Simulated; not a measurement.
# Light absorbed by a sheet of CdH₂O₂

A sheet of CdH₂O₂, a = 3.575 Å in the plane. Its cell was built from a single layer of ZnH₂O₂, with all Zn replaced by Cd. The run used PBE, for independent particles, on a mesh of 12 × 12 × 1 k-points, with Gaussian lines of 0.17 eV full width. The curve is for a free sheet in a vacuum, with light falling on it at a right angle.

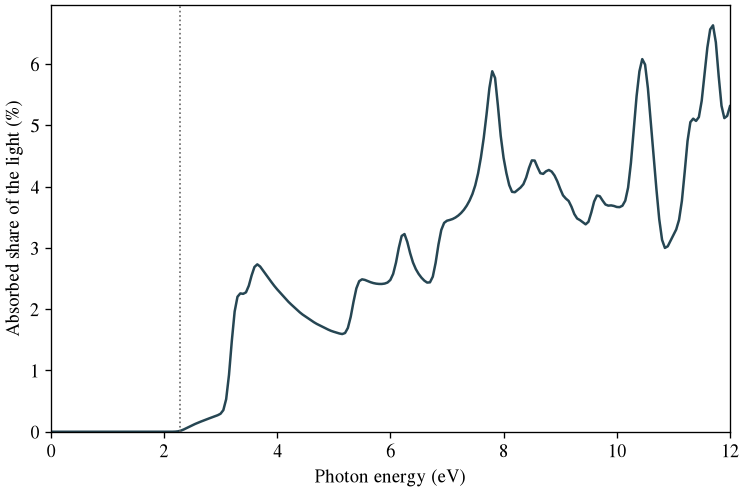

The dotted line marks the smallest vertical gap on the mesh, 2.29 eV. In the range drawn absorption is strongest at 11.7 eV, where the sheet takes up 6.6 % of the light. The first maximum lies at 3.7 eV with 2.7 %. At 3 eV it absorbs 0.3 %.

Weak waves in the curves can still stem from the k-mesh. The attraction between electron and hole, which binds excitons especially strongly in sheets, is left out. Local fields are left out too. PBE as a rule gives too small a gap, which the missing attraction, strong in sheets, offsets in part. Whether the sheet is stable in this form isn't tested.

Values given without a source come from calculations.

Cost of the run (SCF and optical response, PBE, CdH2O2, 5 atoms, k-mesh 9×9×1, cutoff 420 eV, dense mesh 12×12×1): 19 s of wall time on 4 threads of Intel Xeon Platinum 8488C (Sapphire Rapids), shared host.
